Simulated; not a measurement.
# BSiH2 (doublet): PBE0, B3LYP, CAM-B3LYP over a scan of the scale of all distances, cc-pVDZ

How well do these functionals follow the top wave-function level for BSiH2 (doublet) over a scan of the scale of all distances?

Computed with an electronic-structure code, Gaussian basis. Level: cc-pVDZ, all electrons in the functionals.

To be run: PBE0, B3LYP, CAM-B3LYP, at 0.881; 1.000; 1.127; 1.304; 1.528; 1.722; 2.035; 2.430.

14 further runs of the same task are left out: 1 for a mislabelled method, 9 that didn't finish, 4 set aside as unsound or not needed.

## 1. What is computed

The geometry derives from a PBE0/def2-TZVP stationary point (not a proven minimum). All distances are scaled together.

4 atoms, charge 0, spin multiplicity 2.

Atoms are counted from 1 here; the program's logs count them from 0.

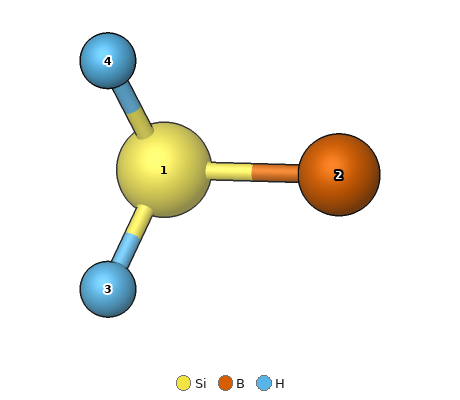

The structure; silicon yellow, boron orange, hydrogen blue; atoms are numbered from 1 in the order of the file.

No dispersion term is added. B3LYP takes the VWN-RPA correlation.

The geometry shown and the zero of energy belong to the point 1.000. The yardstick, RCCSDT(Q), and other wave-function levels (R restricted, U unrestricted, valence and pair active spaces) come from earlier runs.

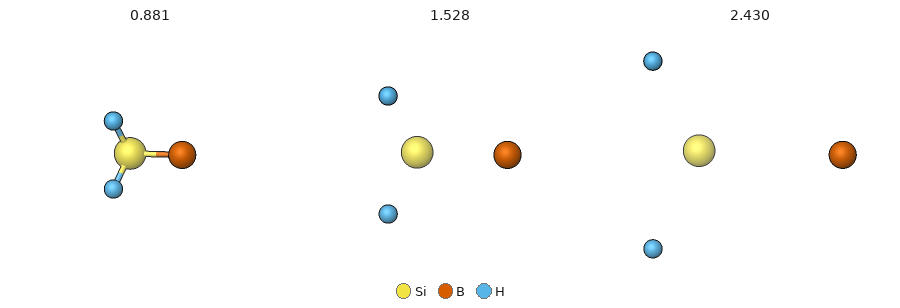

Three points of the scan; sticks are drawn by distance.

## 2. PBE0, 0.881

in.yaml reads:

```yaml
crystal:
  periodic: [false, false, false]
  atoms:
    - {symbol: Si, position_ang: [-0.074886, 0.000000, 0.435468]}
    - {symbol: B, position_ang: [0.077945, -0.000001, -1.279085]}
    - {symbol: H, position_ang: [0.625311, -1.063224, 0.792641]}
    - {symbol: H, position_ang: [0.625312, 1.063225, 0.792639]}
basis:
  gaussian: {orbitals: cc-pVDZ}
magnetization: {spin_polarized: true, initial_magnetization: 1}
hamiltonian: {xc: {name: PBE0}}
output: {orbitals: {seedname: orbitals}}
```

Run with:

```bash
$ dft run in.yaml --threads 1 --pin off --events-out ev --progress --plain --max-ram 2393MiB
```

What it wrote, shortened:

```text
Functional definition: PBE0
  name "PBE0"
  cite "Adamo & Barone, J. Chem. Phys. 110, 6158 (1999) doi:10.1063/1.478522"
  cite "Perdew, Burke & Ernzerhof, Phys. Rev. Lett. 77, 3865 (1996) doi:10.1103/PhysRevLett.77.3865"
  parent pbe
[...]
402 factors; integrals over basis functions are off by at most 8.2e-4 eV
[...]
mean field -8575.45171520 eV, -315.1420378838 hartree, gradient 1.6e-5 eV, S^2 0.765908; 3 other end points of the search recorded, 0 dependent functions left out
reference -8575.45173741 eV, -315.1420386998 hartree; 11, 10 occupied and 31, 32 virtual orbitals, 402 factors
Total energy: -8575.45173741 eV, -315.1420386998 hartree
```

Run time: 1.7 s. Hardware: 1 thread of Intel Xeon 6975P-C, shared host.

From the report: ⟨S²⟩ of the determinant 0.766 (pure doublet: 0.75).

## 3. PBE0, 1.000

in.yaml reads:

```yaml
crystal:
  periodic: [false, false, false]
  atoms:
    - {symbol: Si, position_ang: [-0.085001, 0.000000, 0.494288]}
    - {symbol: B, position_ang: [0.088473, -0.000001, -1.451856]}
    - {symbol: H, position_ang: [0.709774, -1.206838, 0.899706]}
    - {symbol: H, position_ang: [0.709775, 1.206839, 0.899704]}
basis:
  gaussian: {orbitals: cc-pVDZ}
magnetization: {spin_polarized: true, initial_magnetization: 1}
hamiltonian: {xc: {name: PBE0}}
output: {forces: true, orbitals: {seedname: orbitals}}
```

The command is unchanged.

What it wrote:

```text
Functional definition: PBE0
  name "PBE0"
  cite "Adamo & Barone, J. Chem. Phys. 110, 6158 (1999) doi:10.1063/1.478522"
  cite "Perdew, Burke & Ernzerhof, Phys. Rev. Lett. 77, 3865 (1996) doi:10.1103/PhysRevLett.77.3865"
  parent pbe
  parameter a = 0.25
  parameter kappa = 0.804
  parameter beta = 0.06672455060314922
  exchange = (1 - a)*pbe_x(kappa = kappa, mu = beta*pi^2/3) + a*exact_x
  correlation = pbe_c(beta = beta)
402 factors; integrals over basis functions are off by at most 9.7e-4 eV
mean field evaluation 1: about -8576.1997 eV, gradient 6.5e0 eV
mean field evaluation 2: about -8576.2440 eV, gradient 6.6e0 eV
mean field evaluation 4: about -8576.6732 eV, gradient 6.5e-1 eV
mean field evaluation 8: about -8576.7372 eV, gradient 1.1e-1 eV
mean field evaluation 16: about -8576.7395 eV, gradient 2.5e-2 eV
mean field evaluation 32: about -8575.7449 eV, gradient 4.0e0 eV
mean field -8576.73965134 eV, -315.1893686638 hartree, gradient 2.6e-5 eV, S^2 0.800855; 3 other end points of the search recorded, 0 dependent functions left out
the calculation of the forces begins
reference -8576.73967391 eV, -315.1893694931 hartree; 11, 10 occupied and 31, 32 virtual orbitals, 402 factors
Total energy: -8576.73967391 eV, -315.1893694931 hartree
Atom 0 at    -0.085001     0.000000     0.494288 Å, force    -0.239621     0.000000     0.021771 eV/Å
Atom 1 at     0.088473    -0.000001    -1.451856 Å, force     0.009583    -0.000000    -0.147940 eV/Å
Atom 2 at     0.709774    -1.206838     0.899706 Å, force     0.115019    -0.167196     0.063085 eV/Å
Atom 3 at     0.709775     1.206839     0.899704 Å, force     0.115019     0.167196     0.063085 eV/Å
Dipole moment:    -0.054020     0.000000     0.072707 e Å
```

Run time: 2.4 s. Hardware: 1 thread of Intel Xeon 6975P-C, shared host.

From the report: ⟨S²⟩ of the determinant 0.801 (pure doublet: 0.75).

## 4. PBE0, 1.127

in.yaml reads:

```yaml
crystal:
  periodic: [false, false, false]
  atoms:
    - {symbol: Si, position_ang: [-0.095796, 0.000001, 0.557062]}
    - {symbol: B, position_ang: [0.099709, -0.000001, -1.636242]}
    - {symbol: H, position_ang: [0.799915, -1.360106, 1.013968]}
    - {symbol: H, position_ang: [0.799916, 1.360107, 1.013966]}
basis:
  gaussian: {orbitals: cc-pVDZ}
magnetization: {spin_polarized: true, initial_magnetization: 1}
hamiltonian: {xc: {name: PBE0}}
output: {forces: true, orbitals: {seedname: orbitals}}
```

Launched as before.

What it wrote:

```text
Functional definition: PBE0
  name "PBE0"
  cite "Adamo & Barone, J. Chem. Phys. 110, 6158 (1999) doi:10.1063/1.478522"
  cite "Perdew, Burke & Ernzerhof, Phys. Rev. Lett. 77, 3865 (1996) doi:10.1103/PhysRevLett.77.3865"
  parent pbe
  parameter a = 0.25
  parameter kappa = 0.804
  parameter beta = 0.06672455060314922
  exchange = (1 - a)*pbe_x(kappa = kappa, mu = beta*pi^2/3) + a*exact_x
  correlation = pbe_c(beta = beta)
406 factors; integrals over basis functions are off by at most 9.9e-4 eV
mean field evaluation 1: about -8575.5320 eV, gradient 6.3e0 eV
mean field evaluation 2: about -8574.7661 eV, gradient 1.1e1 eV
mean field evaluation 4: about -8576.0714 eV, gradient 7.1e-1 eV
mean field evaluation 8: about -8576.1330 eV, gradient 2.6e-1 eV
mean field evaluation 16: about -8576.1427 eV, gradient 8.9e-3 eV
mean field evaluation 32: about -8575.5874 eV, gradient 3.1e0 eV
mean field -8576.14271431 eV, -315.1674316326 hartree, gradient 3.5e-5 eV, S^2 0.878213; 3 other end points of the search recorded, 0 dependent functions left out
the calculation of the forces begins
reference -8576.14273802 eV, -315.1674325039 hartree; 11, 10 occupied and 31, 32 virtual orbitals, 406 factors
Total energy: -8576.14273802 eV, -315.1674325039 hartree
Atom 0 at    -0.095796     0.000001     0.557062 Å, force     1.993514    -0.000001    -0.541148 eV/Å
Atom 1 at     0.099709    -0.000001    -1.636242 Å, force    -0.131742     0.000001     1.494427 eV/Å
Atom 2 at     0.799915    -1.360106     1.013968 Å, force    -0.930885     1.645244    -0.476641 eV/Å
Atom 3 at     0.799916     1.360107     1.013966 Å, force    -0.930887    -1.645244    -0.476638 eV/Å
Dipole moment:    -0.086430     0.000000     0.013254 e Å
```

It took 1.8 s on 1 thread of Intel Xeon 6975P-C, shared host.

From the report: ⟨S²⟩ of the determinant 0.878 (pure doublet: 0.75).

From 1.000: +57.6 kJ/mol.

## 5. PBE0, 1.304

in.yaml reads:

```yaml
crystal:
  periodic: [false, false, false]
  atoms:
    - {symbol: Si, position_ang: [-0.110842, 0.000001, 0.644551]}
    - {symbol: B, position_ang: [0.115369, -0.000002, -1.893220]}
    - {symbol: H, position_ang: [0.925545, -1.573717, 1.173216]}
    - {symbol: H, position_ang: [0.925546, 1.573718, 1.173214]}
basis:
  gaussian: {orbitals: cc-pVDZ}
magnetization: {spin_polarized: true, initial_magnetization: 1}
hamiltonian: {xc: {name: PBE0}}
output: {forces: true, orbitals: {seedname: orbitals}}
```

The command is unchanged.

What it wrote:

```text
Functional definition: PBE0
  name "PBE0"
  cite "Adamo & Barone, J. Chem. Phys. 110, 6158 (1999) doi:10.1063/1.478522"
  cite "Perdew, Burke & Ernzerhof, Phys. Rev. Lett. 77, 3865 (1996) doi:10.1103/PhysRevLett.77.3865"
  parent pbe
  parameter a = 0.25
  parameter kappa = 0.804
  parameter beta = 0.06672455060314922
  exchange = (1 - a)*pbe_x(kappa = kappa, mu = beta*pi^2/3) + a*exact_x
  correlation = pbe_c(beta = beta)
406 factors; integrals over basis functions are off by at most 1.3e-3 eV
mean field evaluation 1: about -8573.1387 eV, gradient 7.8e0 eV
mean field evaluation 2: about -8567.3201 eV, gradient 2.6e1 eV
mean field evaluation 4: about -8574.1243 eV, gradient 1.3e0 eV
mean field evaluation 8: about -8574.1861 eV, gradient 1.6e-1 eV
mean field evaluation 16: about -8574.1894 eV, gradient 4.9e-3 eV
mean field evaluation 32: about -8574.0177 eV, gradient 1.2e0 eV
mean field -8574.18944857 eV, -315.0956504406 hartree, gradient 1.7e-5 eV, S^2 0.846331; 5 other end points of the search recorded, 0 dependent functions left out
the calculation of the forces begins
reference -8574.18947411 eV, -315.0956513793 hartree; 11, 10 occupied and 31, 32 virtual orbitals, 406 factors
Total energy: -8574.18947411 eV, -315.0956513793 hartree
Atom 0 at    -0.110842     0.000001     0.644551 Å, force     2.821961    -0.000001    -0.476645 eV/Å
Atom 1 at     0.115369    -0.000002    -1.893220 Å, force    -0.147381     0.000002     1.893325 eV/Å
Atom 2 at     0.925545    -1.573717     1.173216 Å, force    -1.337289     2.349066    -0.708342 eV/Å
Atom 3 at     0.925546     1.573718     1.173214 Å, force    -1.337291    -2.349066    -0.708338 eV/Å
Dipole moment:    -0.150372    -0.000000    -0.245282 e Å
```

Run time: 2.2 s. Hardware: 1 thread of Intel Xeon 6975P-C, shared host.

From the report: ⟨S²⟩ of the determinant 0.846 (pure doublet: 0.75).

From 1.000: +246.1 kJ/mol.

The fields below are evaluated on a grid from the run's orbitals.

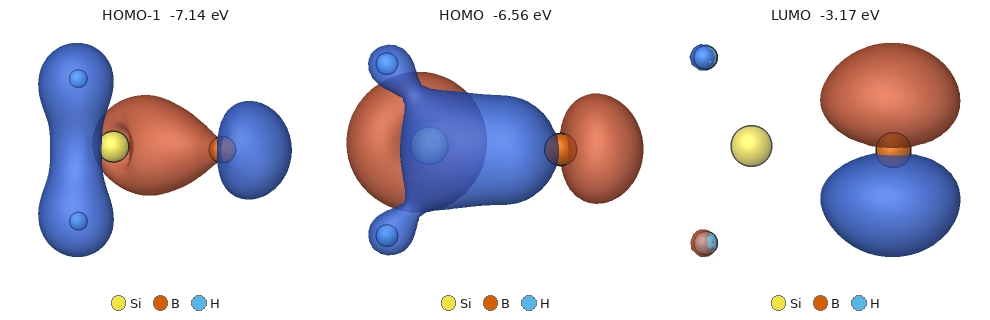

PBE0/cc-pVDZ orbitals (alpha spin) near the gap, drawn at the value that encloses 70 % of each; the two colours are the two signs.

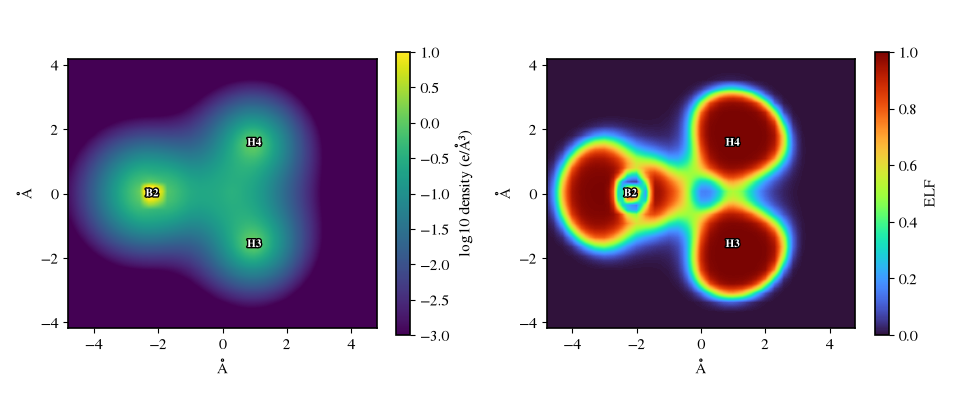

Density (left) and ELF (right) in a plane through or near 3 of the atoms.

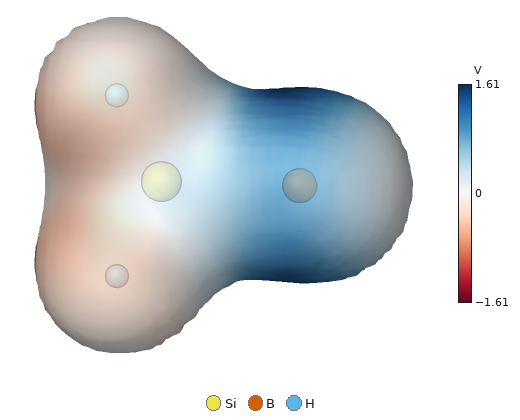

Electrostatic potential on the surface of density 0.002 e/bohr³; red is low, blue high. It runs from -0.54 to 1.61 V.

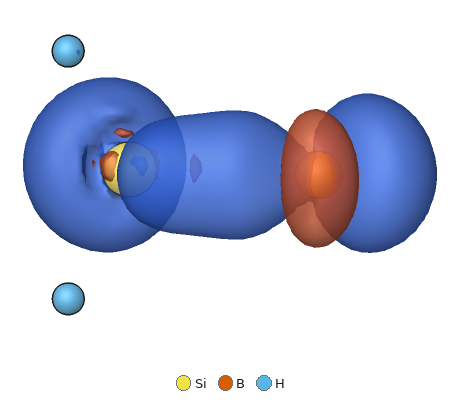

Spin density at ±0.03 e/Å³ (alpha excess blue, beta excess red).

## 6. PBE0, 1.528

in.yaml reads:

```yaml
crystal:
  periodic: [false, false, false]
  atoms:
    - {symbol: Si, position_ang: [-0.129882, 0.000001, 0.755272]}
    - {symbol: B, position_ang: [0.135187, -0.000002, -2.218436]}
    - {symbol: H, position_ang: [1.084534, -1.844049, 1.374750]}
    - {symbol: H, position_ang: [1.084536, 1.844050, 1.374747]}
basis:
  gaussian: {orbitals: cc-pVDZ}
magnetization: {spin_polarized: true, initial_magnetization: 1}
hamiltonian: {xc: {name: PBE0}}
output: {forces: true, orbitals: {seedname: orbitals}}
```

Launched as before.

What it wrote:

```text
Functional definition: PBE0
  name "PBE0"
  cite "Adamo & Barone, J. Chem. Phys. 110, 6158 (1999) doi:10.1063/1.478522"
  cite "Perdew, Burke & Ernzerhof, Phys. Rev. Lett. 77, 3865 (1996) doi:10.1103/PhysRevLett.77.3865"
  parent pbe
  parameter a = 0.25
  parameter kappa = 0.804
  parameter beta = 0.06672455060314922
  exchange = (1 - a)*pbe_x(kappa = kappa, mu = beta*pi^2/3) + a*exact_x
  correlation = pbe_c(beta = beta)
402 factors; integrals over basis functions are off by at most 1.2e-3 eV
mean field evaluation 1: about -8569.6241 eV, gradient 1.0e1 eV
mean field evaluation 2: about -8490.3650 eV, gradient 7.8e1 eV
mean field evaluation 4: about -8571.3915 eV, gradient 3.6e0 eV
mean field evaluation 8: about -8571.6059 eV, gradient 1.7e-1 eV
mean field evaluation 16: about -8571.6072 eV, gradient 4.0e-3 eV
mean field evaluation 32: about -8571.6072 eV, gradient 8.1e-5 eV
mean field evaluation 64: about -8570.9882 eV, gradient 2.8e0 eV
mean field -8571.60721668 eV, -315.0007551689 hartree, gradient 2.2e-6 eV, S^2 0.797413; 5 other end points of the search recorded, 0 dependent functions left out
the calculation of the forces begins
reference -8571.60724435 eV, -315.0007561858 hartree; 11, 10 occupied and 31, 32 virtual orbitals, 402 factors
Total energy: -8571.60724435 eV, -315.0007561858 hartree
Atom 0 at    -0.129882     0.000001     0.755272 Å, force     2.560535    -0.000001     0.076373 eV/Å
Atom 1 at     0.135187    -0.000002    -2.218436 Å, force    -0.061837     0.000001     1.339078 eV/Å
Atom 2 at     1.084534    -1.844049     1.374750 Å, force    -1.249348     2.214666    -0.707727 eV/Å
Atom 3 at     1.084536     1.844050     1.374747 Å, force    -1.249350    -2.214666    -0.707723 eV/Å
Dipole moment:    -0.298475    -0.000000    -0.614939 e Å
```

It took 2.3 s on 1 thread of Intel Xeon 6975P-C, shared host.

From the report: ⟨S²⟩ of the determinant 0.797 (pure doublet: 0.75).

From 1.000: +495.2 kJ/mol.

Orbitals, density, ELF and potential are computed afterwards from the orbital file.

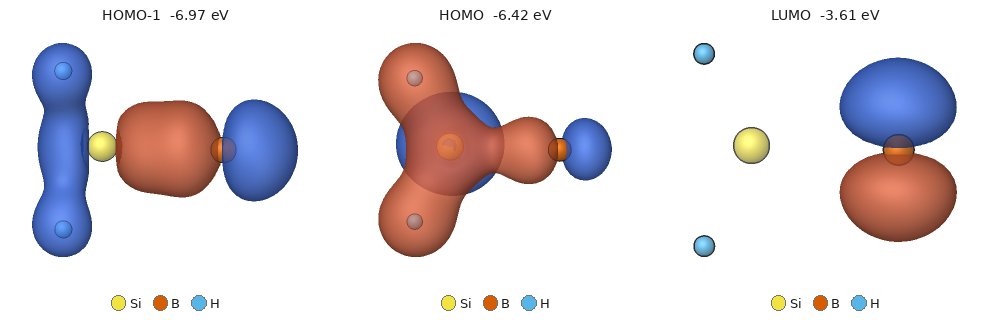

PBE0/cc-pVDZ orbitals (alpha spin) near the gap, drawn at the value that encloses 70 % of each; the two colours are the two signs.

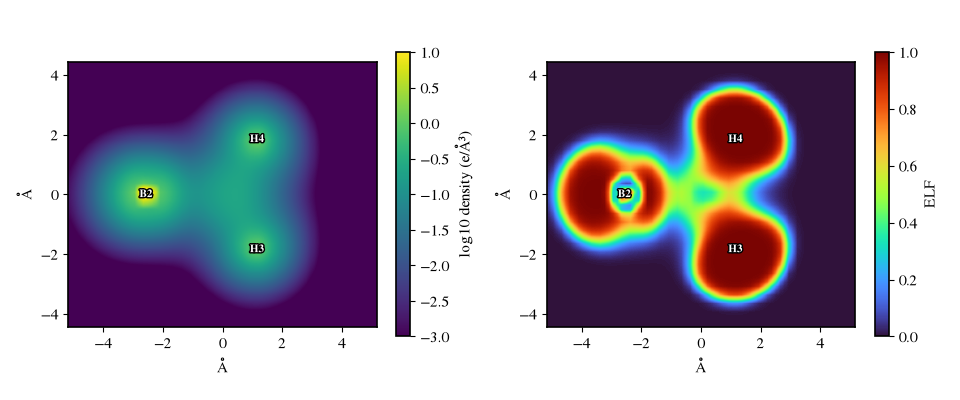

Density (left) and ELF (right) in a plane through or near 3 of the atoms.

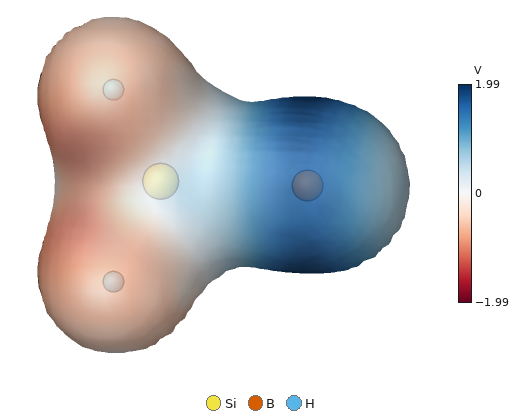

Electrostatic potential on the surface of density 0.002 e/bohr³; red is low, blue high. It runs from -1.01 to 1.99 V.

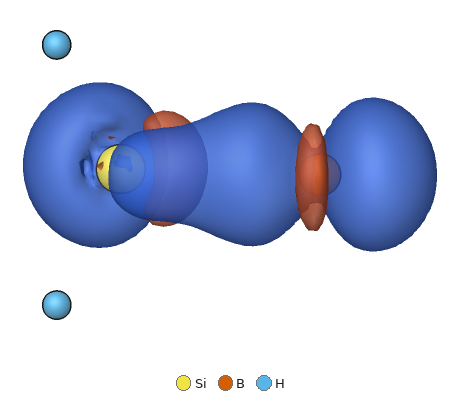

Spin density at ±0.02 e/Å³ (alpha excess blue, beta excess red).

## 7. PBE0, 1.722

in.yaml reads:

```yaml
crystal:
  periodic: [false, false, false]
  atoms:
    - {symbol: Si, position_ang: [-0.146372, 0.000001, 0.851164]}
    - {symbol: B, position_ang: [0.152350, -0.000002, -2.500096]}
    - {symbol: H, position_ang: [1.222231, -2.078175, 1.549293]}
    - {symbol: H, position_ang: [1.222232, 2.078177, 1.549290]}
basis:
  gaussian: {orbitals: cc-pVDZ}
magnetization: {spin_polarized: true, initial_magnetization: 1}
hamiltonian: {xc: {name: PBE0}}
output: {forces: true, orbitals: {seedname: orbitals}}
```

Launched as before.

What it wrote:

```text
Functional definition: PBE0
  name "PBE0"
  cite "Adamo & Barone, J. Chem. Phys. 110, 6158 (1999) doi:10.1063/1.478522"
  cite "Perdew, Burke & Ernzerhof, Phys. Rev. Lett. 77, 3865 (1996) doi:10.1103/PhysRevLett.77.3865"
  parent pbe
  parameter a = 0.25
  parameter kappa = 0.804
  parameter beta = 0.06672455060314922
  exchange = (1 - a)*pbe_x(kappa = kappa, mu = beta*pi^2/3) + a*exact_x
  correlation = pbe_c(beta = beta)
406 factors; integrals over basis functions are off by at most 8.3e-4 eV
mean field evaluation 1: about -8566.5047 eV, gradient 1.3e1 eV
mean field evaluation 2: about -8468.3908 eV, gradient 7.4e1 eV
mean field evaluation 4: about -8569.5510 eV, gradient 2.7e0 eV
mean field evaluation 8: about -8569.7657 eV, gradient 2.0e-1 eV
mean field evaluation 16: about -8569.8912 eV, gradient 6.0e-1 eV
mean field evaluation 32: about -8569.7363 eV, gradient 1.2e0 eV
mean field evaluation 64: about -8569.8364 eV, gradient 5.1e-5 eV
mean field evaluation 96: about -8558.7315 eV, gradient 1.2e1 eV
mean field evaluation 128: about -8569.8881 eV, gradient 7.2e-1 eV
mean field evaluation 160: about -8569.7976 eV, gradient 3.3e-2 eV
mean field -8569.90168056 eV, -314.9380778724 hartree, gradient 1.2e-5 eV, S^2 1.460821; 12 other end points of the search recorded, 0 dependent functions left out
the calculation of the forces begins
reference -8569.90171178 eV, -314.9380790197 hartree; 11, 10 occupied and 31, 32 virtual orbitals, 406 factors
Total energy: -8569.90171178 eV, -314.9380790197 hartree
Atom 0 at    -0.146372     0.000001     0.851164 Å, force     1.674197    -0.000000     0.119455 eV/Å
Atom 1 at     0.152350    -0.000002    -2.500096 Å, force    -0.024770     0.000001     0.845900 eV/Å
Atom 2 at     1.222231    -2.078175     1.549293 Å, force    -0.824713     1.374109    -0.482678 eV/Å
Atom 3 at     1.222232     2.078177     1.549290 Å, force    -0.824714    -1.374109    -0.482676 eV/Å
Dipole moment:    -0.327984    -0.000000    -0.708932 e Å
```

It took 5 s on 1 thread of Intel Xeon 6975P-C, shared host.

From the report: ⟨S²⟩ of the determinant 1.461 (pure doublet: 0.75). The determinant is far from a pure spin state, so its energy mixes those of several spin states (harmless only where they are near-degenerate, as at dissociation).

From 1.000: +659.8 kJ/mol.

Orbitals, density, ELF and potential are computed afterwards from the orbital file.

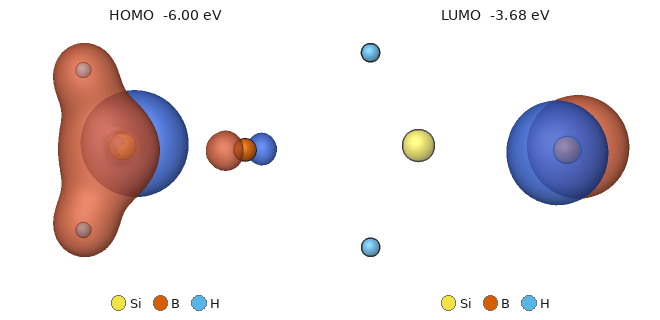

Frontier orbitals at PBE0/cc-pVDZ (alpha spin); each surface holds 70 % of the orbital's density, blue and red mark the sign.

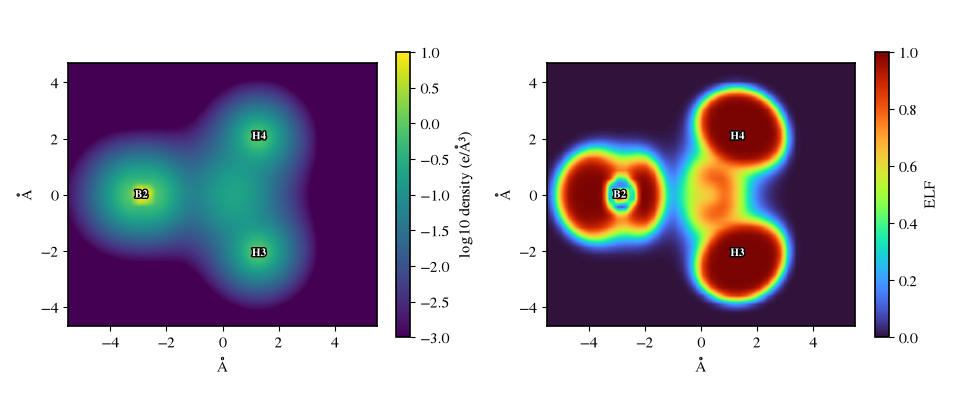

Density (left) and ELF (right) in a plane through or near 3 of the atoms.

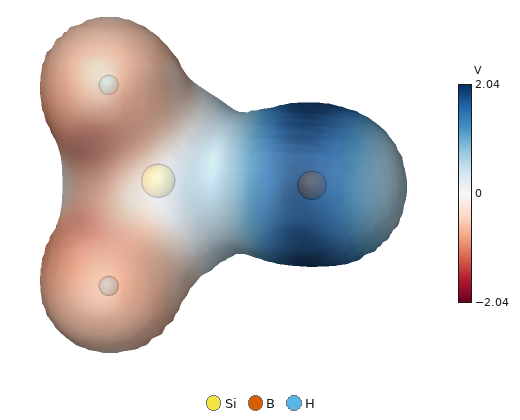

The potential that a unit positive charge feels on the 0.002 e/bohr³ surface, from -1.01 to 2.04 V.

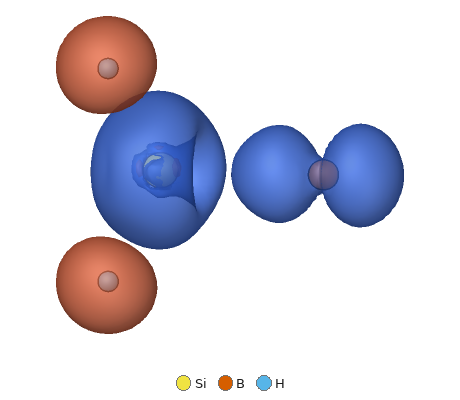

Spin density at ±0.03 e/Å³ (alpha excess blue, beta excess red).

(Part 1 of 3 ends here.)
